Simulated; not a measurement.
# Structure of LaF₃

LaF₃ (space group P3̄c1, No. 165), a = 7.090 Å and c = 7.260 Å. This is the relaxed structure, by PBEsol with D3(BJ) dispersion.

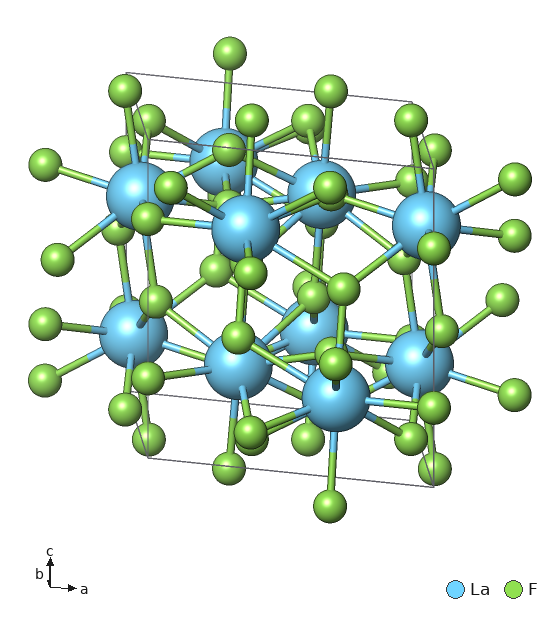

Thin lines mark the conventional cell. Atoms beyond the cell are drawn where they complete the neighbours of those inside.

## Exercises

1. How many F atoms surround each La, and how far away?
2. And seen from F: to which atoms is it bound?
3. Which formula do these two numbers give?

## Answers

1. Nine F, seven at 2.39–2.45 Å and two at 2.59 Å.
2. To three La.
3. Each La has 9 bonds to F and each F has 3 to La, so there are 9/3 = 3 F for each La: LaF₃.

Run time: 53 s on 8 threads of Arm Neoverse V1, shared host (cell relaxation, PBEsol+D3(BJ), LaF3, 24 atoms, k-mesh 3×3×4, cutoff 420 eV).
